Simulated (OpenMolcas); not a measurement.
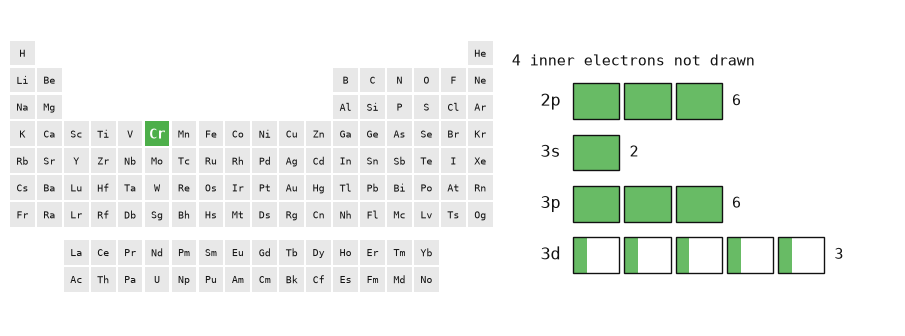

Figure 1. Left, the place of chromium in the periodic table; right, the outer shells of the leading configuration of the lowest level: a box for each of the 2l + 1 orbitals, shaded by the share of the shell that is filled, with the electron count at the right.

## Cr³⁺: multiconfigurational calculation

- system: Cr³⁺, among 4 point charges of −1 e at 2.06 Å, tetrahedron (Td), whose field is part of the energies.
- method: state-averaged CASSCF, active space 3 electrons in the shell 3d, basis ANO-RCC-VDZP, DKH2 scalar Hamiltonian, spin-orbit coupling by RASSI with atomic mean-field integrals (OpenMolcas)

Key numbers:

- outcome: converged
- energy of the lowest spin-free term: −1050.84600 hartree
- energy of the lowest spin-orbit level: −1050.84779 hartree
- largest spread among components of a term: 0.0 cm⁻¹
- hardware: 1 thread of Intel Xeon (Sapphire Rapids), 10 GiB of memory available, shared host
- wall time: 12 s

Remarks:

Without dynamic correlation the splittings between terms come out too large, often by 20 to 50 %. Limits: point charges lack covalency, field too small at true ligand charges.

The input:
```
&GATEWAY
Coord
1

Cr 0.0 0.0 0.0
Basis=ANO-RCC-VDZP
Group=NoSym
NoMove
AngMom=0.0 0.0 0.0
AMFI
XField
4 Angstrom 0
1.189342 1.189342 1.189342 -1.000000
1.189342 -1.189342 -1.189342 -1.000000
-1.189342 1.189342 -1.189342 -1.000000
-1.189342 -1.189342 1.189342 -1.000000
&SEWARD
&RASSCF
FileOrb=start.orb
Symmetry=1
Spin=4
nActEl=3 0 0
Inactive=9
Ras2=5
CIRoot=10 10 1
SDav=10
CIMx=300
Iter=120 100
PrWF=0.3
OrbListing=Nothing
MaxOrb=0
>>> COPY $Project.JobIph JOB001
&RASSCF
FileOrb=start.orb
Symmetry=1
Spin=2
nActEl=3 0 0
Inactive=9
Ras2=5
CIRoot=40 40 1
SDav=40
CIMx=300
Iter=120 100
PrWF=0.3
OrbListing=Nothing
MaxOrb=0
>>> COPY $Project.JobIph JOB002
&RASSI
NrOfJobIphs=2 10 40
1 2 3 4 5 6 7 8 9 10
1 2 3 4 5 6 7 8 9 10 11 12 13 14 15 16 17 18 19 20 21 22 23 24 25 26 27
28 29 30 31 32 33 34 35 36 37 38 39 40
IphNames
JOB001
JOB002
EJob
SpinOrbit
DIPRint=1.0
SOCoupling=1000.0
Subsets=2
Property=9
'ANGMOM' 1 'ANGMOM' 2 'ANGMOM' 3 'MLTPL  1' 1 'MLTPL  1' 2 'MLTPL  1' 3
'AMFI' 1 'AMFI' 2 'AMFI' 3
SOProperty=3
'ANGMOM' 1 'ANGMOM' 2 'ANGMOM' 3
```

The file start.orb holds starting orbitals from an earlier step. A driver script formed the levels outside the program, from RASSI's spin-orbit matrix and the active-space energies, averaged over the components of each term or state.

Run as:
```bash
OMP_NUM_THREADS=1 MOLCAS_MEM=1689 MOLCAS_PROJECT=a pymolcas a.inp > a.log  # once for each step of the input, in one work folder
```

The program's output (extracts):
```
--- SEWARD ---
Basis set label: CR.ANO-RCC...5S4P2D1F.

      Electronic valence basis set:
      ------------------
      Associated Effective Charge  24.000000 au
      Associated Actual Charge     24.000000 au
      Nuclear Model: Point charge

      Shell  nPrim  nBasis  Cartesian Spherical Contaminant
         s      21       5        X
         p      15       4        X
         d      10       2                 X
         f       6       1                 X
                  Relativistic Douglas-Kroll-Hess integrals:
                    - DKH order of Hamiltonian: 2
                    - DKH order of Properties : 0
                  Atomic mean-field integrals
--- RASSCF ---
Wave function specifications:
      -----------------------------

      Number of closed shell electrons          18
      Number of electrons in active shells       3
      Max number of holes in RAS1 space          0
      Max nr of electrons in RAS3 space          0
      Number of inactive orbitals                9
      Number of active orbitals                  5
      Number of secondary orbitals              20
      Spin quantum number                      1.5
      State symmetry                             1
Orbital specifications:
      -----------------------

      Symmetry species                           1
                                                 a
      Frozen orbitals                            0
      Inactive orbitals                          9
      Active orbitals                            5
      RAS1 orbitals                              0
      RAS2 orbitals                              5
      RAS3 orbitals                              0
      Secondary orbitals                        20
      Deleted orbitals                           0
      Number of basis functions                 34
      Number of CSFs                            10
      Number of root(s) required                10
      Iter CI   SX   CI       RASSCF       Energy    max ROT     max BLB   max BLB  Level Ln srch  Step   QN
          iter iter root      energy       change     param      element    value   shift minimum  type update
 Nr of preliminary CI iterations:   1
      Total energies have been shifted. Add                -1000.00 au
        1   1    7    0   -50.56812353    0.00E+00  -2.24E-01*   7  20 1 -3.80E-01*  0.00   0.00    SX    NO
        2   1    7    0   -50.79307286   -2.25E-01*  5.71E-02    9  22 1  2.24E-01*  0.28   0.00    SX    NO
        3   1    7    0   -50.81615723   -2.31E-02*  2.98E-02    7  20 1 -5.58E-02*  0.15   0.00    SX    NO
        4   1    6    0   -50.81895140   -2.79E-03*  1.20E-02    9  22 1  3.00E-02*  0.20   0.00    SX    NO
        5   1    6    0   -50.81952202   -5.71E-04* -3.72E-03    9  22 1 -1.22E-02*  0.18   0.70    QN   YES
        6   1    5    0   -50.81965141   -1.29E-04*  7.06E-05    4  21 1  1.15E-04*  0.19   1.01    QN   YES
        7   1    4    0   -50.81965144   -3.30E-08* -8.37E-06    8  13 1  2.49E-05   0.19   1.12    QN   YES
        8   1    3    0   -50.81965144   -1.21E-09   2.17E-06    7  11 1  5.74E-06   0.19   1.13    QN   YES
      Convergence after  8 iterations
        9   1    3    0   -50.81965144   -5.73E-11   2.17E-06    9  10 1  7.68E-07   0.19   1.13    QN   YES
      Natural orbitals and occupation numbers for root  1
      sym 1:   1.000000   0.830451   0.830451   0.169549   0.169549
      Natural orbitals and occupation numbers for root  2
      sym 1:   0.828057   0.171943   1.000000   0.171943   0.828057
      Natural orbitals and occupation numbers for root  3
      sym 1:   0.180209   0.180209   1.000000   0.819791   0.819791
::    RASSCF root number  1 Total energy:  -1050.84599675
::    RASSCF root number  2 Total energy:  -1050.84599675
::    RASSCF root number  3 Total energy:  -1050.84599675
::    RASSCF root number  4 Total energy:  -1050.84268202
::    RASSCF root number  5 Total energy:  -1050.84268202
::    RASSCF root number  6 Total energy:  -1050.84268202
::    RASSCF root number  7 Total energy:  -1050.83855922
::    RASSCF root number  8 Total energy:  -1050.76397296
::    RASSCF root number  9 Total energy:  -1050.76397296
::    RASSCF root number 10 Total energy:  -1050.76397296
--- RASSCF ---
Wave function specifications:
      -----------------------------

      Number of closed shell electrons          18
      Number of electrons in active shells       3
      Max number of holes in RAS1 space          0
      Max nr of electrons in RAS3 space          0
      Number of inactive orbitals                9
      Number of active orbitals                  5
      Number of secondary orbitals              20
      Spin quantum number                      0.5
      State symmetry                             1
Orbital specifications:
      -----------------------

      Symmetry species                           1
                                                 a
      Frozen orbitals                            0
      Inactive orbitals                          9
      Active orbitals                            5
      RAS1 orbitals                              0
      RAS2 orbitals                              5
      RAS3 orbitals                              0
      Secondary orbitals                        20
      Deleted orbitals                           0
      Number of basis functions                 34
      Number of CSFs                            40
      Number of root(s) required                40
      Iter CI   SX   CI       RASSCF       Energy    max ROT     max BLB   max BLB  Level Ln srch  Step   QN
          iter iter root      energy       change     param      element    value   shift minimum  type update
 Nr of preliminary CI iterations:   1
      Total energies have been shifted. Add                -1000.00 au
        1   1    5    0   -50.70398489    0.00E+00  -1.71E-02   11  24 1 -1.36E-02*  0.19   0.00    SX    NO
        2   1    6    0   -50.70497050   -9.86E-04* -3.33E-03    9  21 1 -1.50E-02*  0.17   0.00    SX    NO
        3   1    6    0   -50.70506968   -9.92E-05*  2.30E-03    9  21 1  4.15E-03*  0.17   0.00    SX    NO
        4   1    6    0   -50.70508680   -1.71E-05*  8.86E-04    9  21 1 -2.33E-03*  0.17   0.00    SX    NO
        5   1    5    0   -50.70509014   -3.34E-06* -2.95E-04    9  21 1  9.70E-04*  0.17   0.69    QN   YES
        6   1    4    0   -50.70509099   -8.53E-07* -4.68E-06    6  16 1 -1.19E-05   0.17   1.00    QN   YES
        7   1    3    0   -50.70509099   -2.28E-10   9.08E-07    6  16 1 -2.79E-06   0.17   1.24    QN   YES
      Convergence after  7 iterations
        8   1    3    0   -50.70509099   -1.09E-11   9.08E-07    7  11 1 -1.24E-07   0.17   1.24    QN   YES
      Natural orbitals and occupation numbers for root  1
      sym 1:   0.501914   0.807518   0.655163   0.501462   0.533943
      Natural orbitals and occupation numbers for root  2
      sym 1:   0.670556   0.495955   0.797486   0.497383   0.538620
      Natural orbitals and occupation numbers for root  3
      sym 1:   0.495963   0.797412   0.670738   0.538482   0.497406
::    RASSCF root number  1 Total energy:  -1050.76407620
::    RASSCF root number  2 Total energy:  -1050.76407620
::    RASSCF root number  3 Total energy:  -1050.76407620
::    RASSCF root number  4 Total energy:  -1050.76398348
::    RASSCF root number  5 Total energy:  -1050.76398348
::    RASSCF root number  6 Total energy:  -1050.76287556
::    RASSCF root number  7 Total energy:  -1050.76287556
::    RASSCF root number  8 Total energy:  -1050.76287556
::    RASSCF root number  9 Total energy:  -1050.76192970
::    RASSCF root number 10 Total energy:  -1050.73882925
::    RASSCF root number 11 Total energy:  -1050.73882925
::    RASSCF root number 12 Total energy:  -1050.73882925
::    RASSCF root number 13 Total energy:  -1050.73764336
::    RASSCF root number 14 Total energy:  -1050.73764336
::    RASSCF root number 15 Total energy:  -1050.73764336
::    RASSCF root number 16 Total energy:  -1050.73711554
::    RASSCF root number 17 Total energy:  -1050.73711554
::    RASSCF root number 18 Total energy:  -1050.73692741
::    RASSCF root number 19 Total energy:  -1050.73692741
::    RASSCF root number 20 Total energy:  -1050.73692741
::    RASSCF root number 21 Total energy:  -1050.73391525
::    RASSCF root number 22 Total energy:  -1050.73391525
::    RASSCF root number 23 Total energy:  -1050.73391525
::    RASSCF root number 24 Total energy:  -1050.72752044
::    RASSCF root number 25 Total energy:  -1050.72752044
::    RASSCF root number 26 Total energy:  -1050.72676619
::    RASSCF root number 27 Total energy:  -1050.72676619
::    RASSCF root number 28 Total energy:  -1050.72676619
::    RASSCF root number 29 Total energy:  -1050.65922693
::    RASSCF root number 30 Total energy:  -1050.65922693
--- RASSI ---
SPIN-FREE ENERGIES:
  (Shifted by EMIN (a.u.) =      -1050.8459967523)

 SF State       Relative EMIN(au)   Rel lowest level(eV)    D:o, cm**(-1)      L_eff

     1             0.0000000000        0.0000000000              0.0000         3.0
     2             0.0000000000        0.0000000000              0.0000         3.0
     3             0.0000000000        0.0000000000              0.0000         3.0
     4             0.0033147287        0.0901983634            727.4989         3.0
     5             0.0033147287        0.0901983634            727.4989         3.0
     6             0.0033147287        0.0901983634            727.4989         3.0
     7             0.0074375319        0.2023855541           1632.3496         3.0
    11             0.0819205522        2.2291717867          17979.4830         4.0
    12             0.0819205522        2.2291717867          17979.4830         4.0
    13             0.0819205522        2.2291717867          17979.4830         4.0
    14             0.0820132678        2.2316947073          17999.8317         4.0
    15             0.0820132678        2.2316947073          17999.8317         4.0
    10             0.0820237945        2.2319811548          18002.1421         1.0
     8             0.0820237945        2.2319811548          18002.1421         1.0
     9             0.0820237945        2.2319811548          18002.1421         1.0
    16             0.0831211900        2.2618428066          18242.9925         4.0
    17             0.0831211900        2.2618428066          18242.9925         4.0
    18             0.0831211900        2.2618428066          18242.9925         4.0
    19             0.0840670486        2.2875809293          18450.5845         4.0
    20             0.1071675065        2.9161764118          23520.5490         3.1
    21             0.1071675065        2.9161764118          23520.5490         3.1
    22             0.1071675065        2.9161764118          23520.5490         3.1
    23             0.1083533963        2.9484461183          23780.8217         5.0
    24             0.1083533963        2.9484461183          23780.8217         5.0
    25             0.1083533963        2.9484461183          23780.8217         5.0
    26             0.1088812142        2.9628087739          23896.6643         4.9
    27             0.1088812142        2.9628087739          23896.6643         4.9
    28             0.1090693470        2.9679281285          23937.9547         4.9
    29             0.1090693470        2.9679281285          23937.9547         4.9
    30             0.1090693470        2.9679281285          23937.9547         4.9
    31             0.1120815017        3.0498930344          24599.0463         3.9
    32             0.1120815017        3.0498930344          24599.0463         3.9
    33             0.1120815017        3.0498930344          24599.0463         3.9
    34             0.1184763163        3.2239048038          26002.5458         2.1
    35             0.1184763163        3.2239048038          26002.5458         2.1
    36             0.1192305645        3.2444289442          26168.0842         2.2
    37             0.1192305645        3.2444289442          26168.0842         2.2
    38             0.1192305645        3.2444289442          26168.0842         2.2
    39             0.1867698231        5.0822657960          40991.2381         3.0
    40             0.1867698231        5.0822657960          40991.2381         3.0
Eigenvalues of complex Hamiltonian:
   -----------------------------------
  (Shifted by EMIN (a.u.) =      -1050.8459967523)

 SO State       Relative EMIN(au)   Rel lowest level(eV)    D:o, cm**(-1)     J-value

     1            -0.0017884545        0.0000000000              0.0000         1.5
     2            -0.0017884545        0.0000000000              0.0000         1.8
     3            -0.0017884545        0.0000000000              0.0000         1.4
     4            -0.0017884545        0.0000000000              0.0000         1.7
     5            -0.0012077978        0.0158004723            127.4394         2.1
     6            -0.0012077978        0.0158004723            127.4394         2.1
     7             0.0000962437        0.0512852502            413.6434         2.6
     8             0.0000962437        0.0512852502            413.6434         2.6
     9             0.0000962437        0.0512852502            413.6434         2.7
    10             0.0000962437        0.0512852502            413.6434         2.6
    11             0.0014113680        0.0870716061            702.2799         3.2
    12             0.0014113680        0.0870716061            702.2799         3.2
    13             0.0028696053        0.1267522646           1022.3260         2.6
    14             0.0028696053        0.1267522646           1022.3260         2.6
    15             0.0028867949        0.1272200182           1026.0986         2.5
    16             0.0028867949        0.1272200182           1026.0986         2.5
    17             0.0028867949        0.1272200182           1026.0986         2.7
    18             0.0028867949        0.1272200182           1026.0986         2.6
    19             0.0038881591        0.1544685238           1245.8727         3.2
    20             0.0038881591        0.1544685238           1245.8727         3.2
    21             0.0043644087        0.1674279368           1350.3974         3.9
    22             0.0043644087        0.1674279368           1350.3974         3.9
    23             0.0043644087        0.1674279368           1350.3974         2.9
    24             0.0043644087        0.1674279368           1350.3974         2.9
    25             0.0080413132        0.2674816058           2157.3846         2.9
    26             0.0080413132        0.2674816058           2157.3846         3.6
    27             0.0080413132        0.2674816058           2157.3846         3.6
    28             0.0080413132        0.2674816058           2157.3846         2.9
    29             0.0807751934        2.2466713127          18120.6262         0.4
    30             0.0807751934        2.2466713127          18120.6262         0.4
    31             0.0809031705        2.2501537467          18148.7139         2.8
    32             0.0809031705        2.2501537467          18148.7139         2.8
    33             0.0811523703        2.2569348203          18203.4070         2.6
    34             0.0811523703        2.2569348203          18203.4070         2.6
    35             0.0811523703        2.2569348203          18203.4070         3.0
    36             0.0811523703        2.2569348203          18203.4070         3.0
    37             0.0813038595        2.2610570510          18236.6550         1.3
    38             0.0813038595        2.2610570510          18236.6550         1.5
    39             0.0813038595        2.2610570510          18236.6550         1.2
    40             0.0813038595        2.2610570510          18236.6550         1.3
    41             0.0823578692        2.2897381156          18467.9834         2.9
Weights of the five most important spin-orbit-free states for each spin-orbit state.

 SO State  Total energy (au)           Spin-free states, spin, and weights
 -------------------------------------------------------------------------------------------------------
    1        -0.001788       3 1.5  0.5408    2 1.5  0.1802    1 1.5  0.1498    6 1.5  0.0543    5 1.5  0.0522
    2        -0.001788       2 1.5  0.4810    1 1.5  0.3198    3 1.5  0.0701    4 1.5  0.0654    5 1.5  0.0373
    3        -0.001788       3 1.5  0.4509    1 1.5  0.3633    2 1.5  0.0567    6 1.5  0.0474    5 1.5  0.0472
    4        -0.001788       2 1.5  0.4433    1 1.5  0.3283    3 1.5  0.0993    4 1.5  0.0516    6 1.5  0.0431
    5        -0.001208       3 1.5  0.3208    1 1.5  0.3208    2 1.5  0.3208    6 1.5  0.0125    5 1.5  0.0125
    6        -0.001208       1 1.5  0.3208    2 1.5  0.3208    3 1.5  0.3208    5 1.5  0.0125    6 1.5  0.0125
    7         0.000096       3 1.5  0.3852    2 1.5  0.2411    1 1.5  0.2198    5 1.5  0.0554    6 1.5  0.0513
    8         0.000096       3 1.5  0.5078    2 1.5  0.2255    1 1.5  0.1128    5 1.5  0.0630    6 1.5  0.0586
    9         0.000096       2 1.5  0.4630    1 1.5  0.3370    4 1.5  0.0714    3 1.5  0.0461    5 1.5  0.0401
   10         0.000096       1 1.5  0.4585    2 1.5  0.1986    3 1.5  0.1889    4 1.5  0.0572    6 1.5  0.0514
   11         0.001411       3 1.5  0.2989    2 1.5  0.2989    1 1.5  0.2989    4 1.5  0.0343    5 1.5  0.0343
   12         0.001411       1 1.5  0.2989    3 1.5  0.2989    2 1.5  0.2989    6 1.5  0.0343    5 1.5  0.0343
```

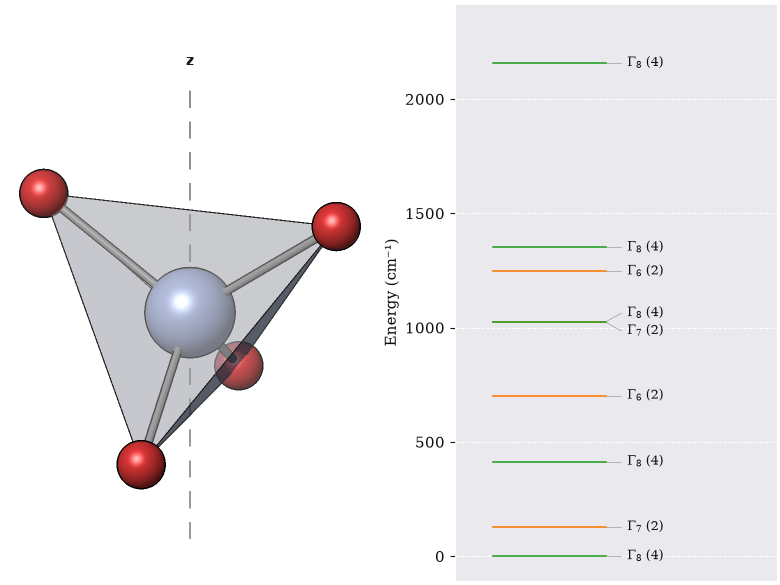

Figure 2. Cr³⁺ (3d³) among 4 point charges of −1 e at 2.06 Å, arranged as: tetrahedron (Td), with its levels. Labels give the representation in O, Td, D4 or D3 as the site allows (double group for half-integer spin) where it could be assigned and, in brackets, the degeneracy; spin-free states, where drawn, share the zero of the spin-orbit levels. The ground level is Γ₈, 4-fold degenerate, 100 % from states of spin multiplicity 4. The next level lies at 127 cm⁻¹ (Γ₇).
